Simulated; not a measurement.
# The cluster NiO2− (doublet): a spread of methods and bases

Aim: run the cluster NiO2− (doublet) under a spread of inputs, and see what each costs and gives.

Method: the settings change from run to run; program: unnamed code, Gaussian basis.

### Step 1. The relaxed structure

An earlier PBE0-D4 in a triple-zeta def2 set relaxation fixed the geometry.

3 atoms, charge -1, spin multiplicity 2.

Atoms are counted from 1 here; the program's logs count them from 0.

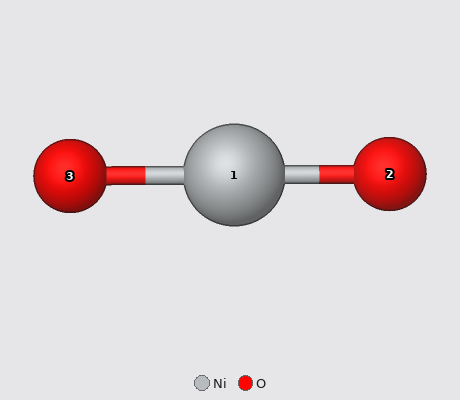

The geometry (nickel light grey, oxygen red); atoms are numbered from 1 in the order of the file.

### Step 2. SVWN5/def2-TZVP

Options: atoms shaken by 0.03 Å, density fitting with def2-universal-jkfit, a grid of angular degree 47, the search for lower states set to light.

File in.yaml:

```yaml
crystal:
  periodic: [false, false, false]
  atoms:
    - {symbol: Ni, position_ang: [-0.011561, -0.013931, 0.020569]}
    - {symbol: O, position_ang: [-1.479468, -0.806501, 0.048538]}
    - {symbol: O, position_ang: [1.454141, 0.722223, -0.003597]}
basis:
  gaussian: {orbitals: def2-TZVP, fitting: {mean_field: def2-universal-jkfit}, final_grid: {core_spheres: 20, valence_spheres: 16, degree: 47}}
total_charge: -1
magnetization: {spin_polarized: true, initial_magnetization: 1}
hamiltonian: {xc: {name: SVWN5}}
scf: {lower_state_search: light}
```

Command:

```bash
$ dft run in.yaml --threads 4 --pin off --events-out ev --progress --plain --max-ram 3916MiB
```

Output:

```text
Functional definition: SVWN5
  name "SVWN5"
  cite "Dirac, Proc. Camb. Phil. Soc. 26, 376 (1930) doi:10.1017/S0305004100016108"
  cite "Slater, Phys. Rev. 81, 385 (1951) doi:10.1103/PhysRev.81.385"
  cite "Vosko, Wilk & Nusair, Can. J. Phys. 58, 1200 (1980) doi:10.1139/p80-159"
  exchange = slater_x
  correlation = vwn5_c
418 factors; integrals over basis functions are off by at most 8.8e-1 eV
mean field evaluation 1: about -44954.0187 eV, gradient 1.9e2 eV
mean field evaluation 2: about -44427.9278 eV, gradient 5.1e2 eV
mean field evaluation 4: about -44813.0522 eV, gradient 2.0e2 eV
mean field evaluation 8: about -45039.7292 eV, gradient 7.3e-1 eV
mean field evaluation 16: about -45039.7384 eV, gradient 5.0e-1 eV
mean field evaluation 32: about -45039.7399 eV, gradient 5.3e-4 eV
mean field evaluation 64: about -45039.7399 eV, gradient 1.5e-5 eV
mean field evaluation 96: about -45037.5146 eV, gradient 1.4e1 eV
mean field evaluation 128: about -45039.7397 eV, gradient 6.4e-2 eV
mean field evaluation 160: about -45037.9500 eV, gradient 1.0e1 eV
mean field evaluation 192: about -45039.1008 eV, gradient 8.7e-1 eV
mean field -45039.73988600 eV, -1655.1799117783 hartree, gradient 9.3e-6 eV, S^2 0.754033; 11 other end points of the search recorded, 0 dependent functions left out
reference -45039.73992310 eV, -1655.1799131418 hartree; 23, 22 occupied and 84, 85 virtual orbitals, 418 factors
Total energy: -45039.73992310 eV, -1655.1799131418 hartree
```

Wall time 11 s (4 threads of Arm Neoverse V2, shared host).

⟨S²⟩ 0.754.

### Step 3. r2SCAN/cc-pVTZ

Options: multiplicity 4, restricted open-shell orbitals.

File in.yaml:

```yaml
crystal:
  periodic: [false, false, false]
  atoms:
    - {symbol: Ni, position_ang: [-0.025826, -0.013927, 0.000420]}
    - {symbol: O, position_ang: [-1.465854, -0.790581, 0.024000]}
    - {symbol: O, position_ang: [1.491681, 0.804508, -0.024411]}
basis:
  gaussian: {orbitals: cc-pVTZ}
total_charge: -1
magnetization: {spin_polarized: false, initial_magnetization: 3}
hamiltonian: {xc: {name: r2SCAN}}
scf: {omitted_lower_state_checks: [starts]}
```

The command is unchanged.

Output (excerpt; [...] marks lines left out):

```text
Functional definition: r2SCAN
  name "r2SCAN"
  cite "Furness, Kaplan, Ning, Perdew & Sun, J. Phys. Chem. Lett. 11, 8208 (2020) doi:10.1021/acs.jpclett.0c02405"
  cite "Furness, Kaplan, Ning, Perdew & Sun, J. Phys. Chem. Lett. 11, 9248 (2020) doi:10.1021/acs.jpclett.0c03077"
  parent r2scan
[...]
838 factors; their error is unknown
[...]
mean field -45137.99658938 eV, -1658.7907790268 hartree, gradient 7.5e-6 eV, S^2 3.750000; 0 other end points of the search recorded, 0 dependent functions left out
reference -45137.99661453 eV, -1658.7907799511 hartree; 24, 21 occupied and 104, 107 virtual orbitals, 838 factors
Total energy: -45137.99661453 eV, -1658.7907799511 hartree
Checks for a lower state left out: starts
```

Run time: 4.9 s. Hardware: 4 threads of Arm Neoverse V2, shared host.

### Step 4. BHLYP/pcseg-2

Set apart from the defaults: atoms shaken by 0.08 Å, a point charge of 1.00 e beside it.

File in.yaml:

```yaml
crystal:
  periodic: [false, false, false]
  atoms:
    - {symbol: Ni, position_ang: [0.010215, 0.030853, -0.057287]}
    - {symbol: O, position_ang: [-1.357504, -0.963877, 0.006111]}
    - {symbol: O, position_ang: [1.515953, 0.829411, -0.057868]}
basis:
  gaussian: {orbitals: pcseg-2, point_charges: [{charge: 1.00, position_ang: [5.046, 0.144, -0.565]}]}
total_charge: -1
magnetization: {spin_polarized: true, initial_magnetization: 1}
hamiltonian: {xc: {name: BHLYP}}
```

The command is unchanged.

Output (excerpt; [...] marks lines left out):

```text
Functional definition: BHLYP
  name "BHLYP"
  cite "Becke, J. Chem. Phys. 98, 1372 (1993) doi:10.1063/1.464304"
  cite "Becke, Phys. Rev. A 38, 3098 (1988) doi:10.1103/PhysRevA.38.3098"
  cite "Lee, Yang & Parr, Phys. Rev. B 37, 785 (1988) doi:10.1103/PhysRevB.37.785"
[...]
887 factors; their error is unknown
[...]
mean field -45138.73968244 eV, -1658.8180871932 hartree, gradient 6.9e-6 eV, S^2 1.630857; 13 other end points of the search recorded, 0 dependent functions left out
reference -45138.73982389 eV, -1658.8180923913 hartree; 23, 22 occupied and 93, 94 virtual orbitals, 887 factors
Total energy: -45138.73982389 eV, -1658.8180923913 hartree
```

Run time: 45 s. Hardware: 4 threads of Arm Neoverse V2, shared host.

⟨S²⟩ 1.631. The spin excess of 0.88 shows a contaminated determinant.

### Step 5. The runs in one table

```tsv
level	charge	multiplicity	geometry	functions	energy (eV)	time
SVWN5/def2-TZVP	-1	2	shaken	107	-45039.740	11 s
r2SCAN/cc-pVTZ	-1	4	relaxed	128	-45137.997	4.9 s
BHLYP/pcseg-2	-1	2	shaken, point charge	116	-45138.740	45 s
```

### Step 6. Results

| quantity | value |
| --- | --- |
| runs | 3 |
| quickest | r2SCAN/cc-pVTZ, 4.9 s |
| slowest | BHLYP/pcseg-2, 45 s |

The runs differ in state or geometry as well as level, so their energies can't be set against each other. BHLYP/pcseg-2 took 9 times as long as r2SCAN/cc-pVTZ. The jobs differ in tasks and options as well as level.
